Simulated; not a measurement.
# V_Li (site 2) in Li5SbO5 (C2/m), charge +1, part 2 of 2

One charge state (+1) of a vacancy in Li5SbO5 (C2/m), run in a cell of 88 host atoms with 1 Li taken out.

Plane-wave PAW DFT, PBEsol; relaxation and single points of a defect supercell at fixed charge in a uniform background.

So far: The structure; Relaxing the atoms, PBEsol.

## (2) Relaxing the atoms, PBEsol (continued)

Level of this step: plane-wave PAW DFT, PBEsol; relaxation of all atoms of a defect supercell at fixed charge in a uniform background.

The steps of the relaxation:

```
step  energy less that of the first step (eV)  largest force component (eV/Å)
   1                                   0.0000                          2.0229
   2                                  -0.9707                          0.7182
   3                                  -1.3044                          0.1444
   4                                  -1.3485                          0.0473
   5                                  -1.3518                          0.0111
```

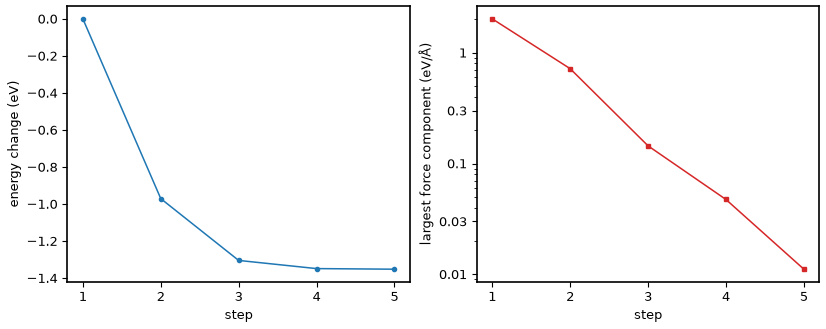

Energy and largest force along the relaxation.

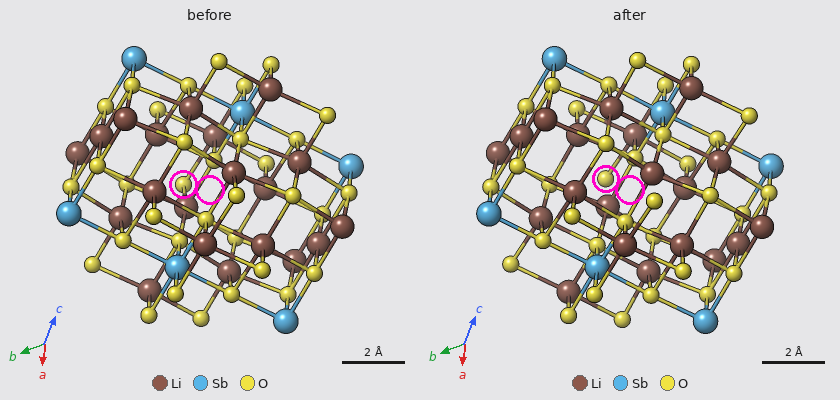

Before and after: the atoms that start within 5 Å of the centre. O74, which moves most, is ringed if it is among them. A ring with no atom in it marks the empty centre.

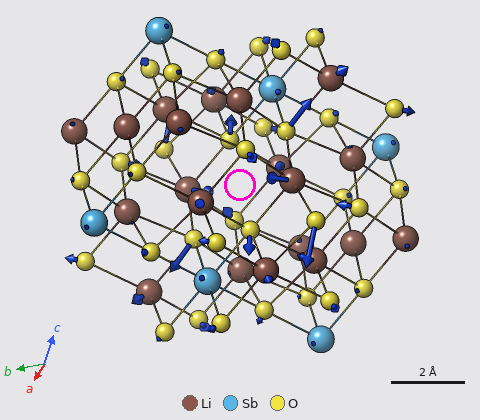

Displacements in the relaxation from the typed sites near the centre, exaggerated, the mean shift taken out; the longest in the cell stands for 0.24 Å. A ring marks the centre wherever it is empty.

The atoms that moved most (Å, from the sites as typed, ahead of the random displacement, the mean shift of all atoms taken out):

| atom | dx | dy | dz | length |
| --- | --- | --- | --- | --- |
| O74 | -0.026 | 0.000 | 0.234 | 0.235 |
| O19 | 0.026 | 0.000 | -0.230 | 0.232 |
| Li78 | -0.180 | 0.000 | -0.088 | 0.201 |
| Li16 | 0.180 | 0.000 | 0.088 | 0.200 |
| O86 | 0.157 | -0.010 | -0.096 | 0.184 |
| O20 | -0.157 | 0.002 | 0.096 | 0.184 |
| O8 | 0.002 | 0.000 | -0.182 | 0.182 |
| O84 | -0.002 | 0.000 | 0.179 | 0.179 |

The largest force component ends at 0.0111 eV/Å, within the tolerance of 0.02 eV/Å. The energy fell by 1.35 eV, counted from the randomly displaced start.

Neighbours of the ideal centre at the end:

```csv
atom,distance (Å)
O83,2.061
O22,2.070
O86,2.300
O20,2.302
Li78,2.434
Li16,2.444
Sb72,2.890
Sb82,2.895
```

## (3) Levels and charges at this geometry

The relaxed structure is kept and the sampling changed to a 2×2×2 shifted mesh. This run also reports how far each state near the gap is spread.

The sampling is now a 2×2×2 shifted mesh.

The input, qp1.point/input.yaml:

```yaml
crystal:
  checkpoint: "../qp1.relax_smeared.run"
  host: checkpoint
total_charge: 1
basis:
  ecutwfc: 420
  xc_grid: 2
hamiltonian:
  xc: pbesol
kpoints:
  mp_grid: { grid: [2, 2, 2], shift: [0.5, 0.5, 0.5] }
scf:
  occupations: { method: fermi_dirac, width: 0.01 }
  max_iter: 60
output:
  forces: true
  eigenvalues: true
  charged_corrections:
    epsilon: [3.28, 3.42, 3.24]
    static_epsilon: [[14.06, 0.0, 0.71], [0.0, 11.71, 0.0], [0.71, 0.0, 10.3]]
    defect_position: [0.5, 0.5, 0.75]
  eigenstates: { localisation: true }
  populations: true
  band_densities: [{ bands: [v1, v1] }, { bands: [c1, c1] }]
  write_density: true
  write_potential: true
  volumetric_format: npy
  elf: true
checkpoint:
  read: "../qp1.relax_smeared.run"
  write: "../qp1.point.run"
  compress: false
  write_wavefunctions: false
  write_every: 100000
```

Run with:

```
$ dft run input.yaml --threads 4 --pin off --max-ram 7536MiB --backend cpu --events-out ev --progress --plain --runs-dir out
```

Numbers of over 12 decimals in the logs are rounded to 6 here.

Log:

```text
[...]
crystal.checkpoint: the structure is that of <dir>, a `relax` run, at its step 5: its result, under pbesol at a charge of 1 e; 87 atoms read, 0 with a starting moment; crystal.structure_sha256 for this input is
[...]
Crystal: 87 atoms, lattice volume = 855.080 Å³
Basis set: ecut = 420 eV, 16739 PW (Γ), exchange–correlation on 144×144×160 points (8 copies of the dense FFT grid, shifted against one another)
Bands: 325, of which v1, the nominal top of the filled ones, is band 238 counted from 1 (237 counted from 0)
Symmetry: 1 space group operations
[...]
k-points: 4 of 8 (time reversal used)
[...]
Stability of the state it starts from, as read at its close in the unpolarized treatment: not read negative (Ritz values of 1 − χ₀K, real part plus size of imaginary part, from 1.0 to 1.1, by its mixing steps under no symmetry)
[...]
iter 1 solved again at ethr=5.08e-5 eV; its pass at ethr=3.10e-3 eV (dr2=2.42e-1 eV) is discarded
[...]
SCF iter  17: F=-81682.421217 eV  HF=-81682.421217 eV  |F-HF|=5.65e-8  |Δ(HF+E_count)|=   1.68e-8  Δρ=2.49e-6  dr2=6.63e-8  ethr=2.10e-11  ⟨swp⟩=18.2  Hψ=9131  notcnv=0
SCF 1 converged in 17 iterations: F = -81682.421217 eV  dr2 = 6.63e-8
[...]
SCF converged after 17 iterations
Free energy (F): -81682.421217 eV
[...]
Internal energy: -81682.396622 eV  (E = F + TS)
E sigma→0 (E₀):  -81682.408919 eV
Entropy (-TS):   -0.024595 eV (-0.283 meV/atom)
Fermi energy:    4.728122 eV
[...]
--- Forces (eV/Å), atoms counted from 1 ---
  atom   1  Li    -0.00762514    -0.00008172     0.00527827
  atom   2  Li     0.00069210    -0.00064161     0.00086613
  [... 13 atoms left out ...]
  atom  16  Li     0.01115110    -0.00092119    -0.00002790
  [... 3 atoms left out ...]
  atom  20  O      0.02309259     0.00065023     0.01403075
  [... 1 atom left out ...]
  atom  22  O      0.02711562     0.00011953    -0.04420144
  [... 13 atoms left out ...]
  atom  36  Li    -0.00552434     0.00278088     0.00596818
  [... 21 atoms left out ...]
  atom  58  Li    -0.00637882    -0.00167031     0.00438767
  [... 13 atoms left out ...]
  atom  72  Sb    -0.01558309     0.00131152     0.01900017
  [... 5 atoms left out ...]
  atom  78  Li    -0.01096558     0.00017789     0.00119504
  [... 3 atoms left out ...]
  atom  82  Sb     0.01202307     0.00078946    -0.01766622
  atom  83  O     -0.02737604     0.00036532     0.04237577
  [... 2 atoms left out ...]
  atom  86  O     -0.02469977     0.00150291    -0.01616123
  [... 1 atom left out ...]
  max |Σ_I F_I| component: 3.01e-6 eV/Å
--- Charged-cell corrections in eV (Makov–Payne, q = +1.000 e, ε = [3.280, 3.420, 3.240] of the electrons, [[14.060, 0.000, 0.710], [0.000, 11.710, 0.000], [0.710, 0.000, 10.300]] with the ions) ---
[...]
F Makov-Payne    = n/a  (the rows are of the electrons' constant alone; dft place-levels tells what screens the charge)
[...]
--- Band table (eV) ---
[...]
[... further k-points left out ...]
--- Löwdin populations: 87 sites ---
  site symbol       q [e]
     0     Li      2.2566
     1     Li      2.2430
  [... 13 atoms left out ...]
    15     Li      2.2532
  [... 3 atoms left out ...]
    19      O      6.9856
  [... 1 atom left out ...]
    21      O      6.9988
  [... 13 atoms left out ...]
    35     Li      2.2536
  [... 21 atoms left out ...]
    57     Li      2.2535
  [... 13 atoms left out ...]
    71     Sb     12.8309
  [... 5 atoms left out ...]
    77     Li      2.2532
  [... 3 atoms left out ...]
    81     Sb     12.8310
    82      O      6.9989
  [... 2 atoms left out ...]
    85      O      6.9858
  [... 1 atom left out ...]
  spilling = 0.009215 (of n_electrons = 476.000000)
--- Band densities, each state counted as filled ---
  window                                       electrons  max residual (eV)  cut levels
  bands: [v1, v1]                               2.000000             4.0e-9           0
  bands: [c1, c1]                               2.000000             1.3e-8           0
```

The job ended after 2.9 min (4 threads of Arm Neoverse V1, shared host; peak memory 5 GiB; 10 min of CPU time).

Under PBEsol at a 2×2×2 shifted mesh the largest force component on this structure is 0.05 eV/Å.

From eigenstates.tsv, first k-point; energies on the run's zero. The participation number counts the atoms that a state is spread over, of 87; bands count from 0.

```csv
spin,band,energy (eV),occupation,participation,largest share on,share
both,232,4.644,2.00,17.4,O30,0.09
both,233,4.657,2.00,15.9,O8,0.09
both,234,4.678,1.99,18.1,O84,0.08
both,235,4.685,1.97,21.1,O41,0.08
both,236,4.707,1.78,26.8,O21,0.07
both,237,4.722,1.28,29.1,O30,0.05
both,238,4.753,0.15,20.1,O20,0.09
both,239,8.447,0.00,59.9,Sb50,0.03
both,240,8.769,0.00,55.2,Sb50,0.03
both,241,8.854,0.00,49.1,Sb6,0.04
both,242,9.071,0.00,45.2,Sb17,0.04
```

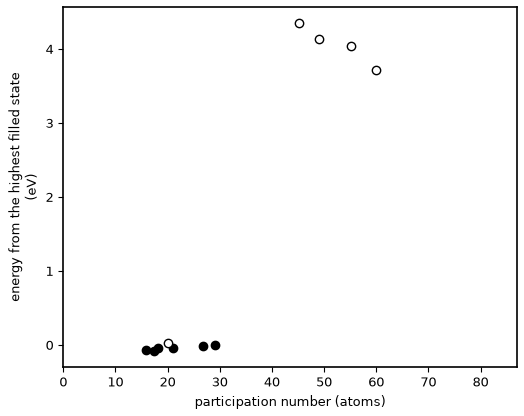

States next to the filling edge at the first k-point: energy against spread. Filled marks are occupied, open marks empty.

Löwdin populations of the atoms near the centre, and their excess over far atoms of the same element, which can also hold differences between inequivalent host sites (the log counts sites from 0):

```csv
atom,distance from the centre (Å),electrons,excess
O83,2.06,6.999,-0.031
O22,2.07,6.999,-0.031
O86,2.30,6.986,-0.044
O20,2.30,6.986,-0.044
Li78,2.43,2.253,-0.001
Li16,2.44,2.253,-0.001
Sb72,2.89,12.831,-0.037
Sb82,2.89,12.831,-0.036
```

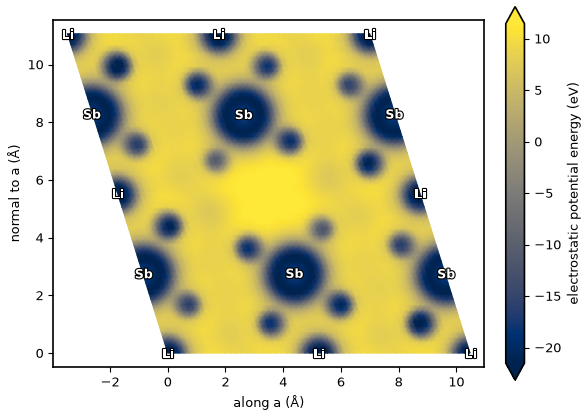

Electrostatic potential energy in the ac plane at fractional y = 0.500, through the centre, with atoms of Li and Sb within 0.45 Å of it. With pseudopotentials it is smooth inside the atoms' cores, unlike the true potential.

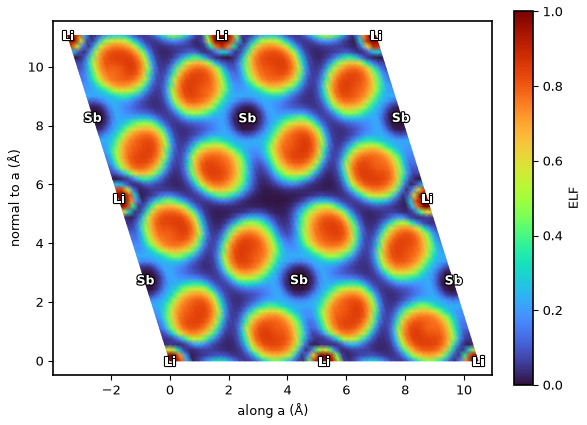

ELF in the ac plane at fractional y = 0.500, through the centre, with atoms of Li and Sb within 0.45 Å of it. It is the smooth field of the valence electrons, not physical close to the nuclei.

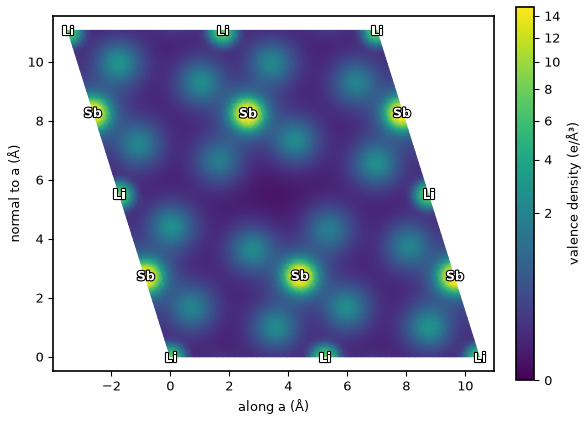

Valence density in the ac plane at fractional y = 0.500, through the centre, with atoms of Li and Sb within 0.45 Å of it. It is the smooth field of the valence electrons, not physical close to the nuclei. The colour scale is stretched toward low values.

From the caveats of place-levels on the PBEsol run of this state at a 2×2×2 shifted mesh, each cut to its opening words:

- charge +1: it parts from the run at its places by a charge that spreads by about 5.3 Å along one vector (1.9 Å or more is wide), by its potential at epsilon [3.28, 3.42, [...]
- charge +1: its displacements don't fall off away from the defect: farther atoms stand 0.074 Å off the host's places

## (4) What came out

```
charge                                                                 : +1
total moment                                                           : none, the run has no spin polarisation
energy over the lowest state of this charge, uncorrected               : 0.05 eV
energy gained in the first finished relaxation of this state as set up : 1.35 eV, from the randomly displaced start
largest displacement from the ideal sites                              : 0.24 Å
atoms nearest to the centre                                            : O 2.06, O 2.07, O 2.30, O 2.30, Li 2.43, Li 2.44 Å
states at the filling edge                                             : filled in part
```

What this shows: At charge +1 the cell relaxes by 1.35 eV from its start (a figure that depends in part on that start) in its first finished relaxation; after the last one (PBEsol) atoms stand up to 0.24 Å from the ideal sites. place-levels (PBEsol) holds charge +1 at 2 μB (lowest) and 0 μB (0.04 eV over the lowest), and puts (+1/0) at 0.00 eV (with band filling) above the valence top, with a gap of 3.13 eV. Another run of this charge, with another spin or start, lies 0.05 eV lower under PBEsol at a 2×2×2 shifted mesh, a margin that sampling or further relaxation can turn. The energy fell by 1.352 eV from the randomly displaced start; against the sites as typed, O74 ends farthest off, by 0.24 Å, once the mean shift is taken out. Under PBEsol at a 2×2×2 shifted mesh, some levels at the filling edge are filled in part, under a smearing of 0.01 eV. Fixed occupations did not converge here, and a width of 0.01 eV did. Keep in mind: the images are only 8.1 Å apart; PBEsol makes the gap too small and tends to spread out bound carriers; spin–orbit coupling, which can matter with heavy atoms, is left out.

[Logs are printed without paths, hosts, clocks, repeated set-up lines and the standing remarks that a program may print on its own settings, such as how far it seeks lower states.]

[Hosts, paths, dates, database ids (printed as entryN), source tags and the programs' standing remarks are cut or masked in the printed files.]

[A defect's name tells the site on which it was built; relaxed atoms can leave that site.]

[For some hosts the program warned that the k-mesh of the response run may be too coarse for force constants and the static dielectric constant; such warnings are not shown here.]
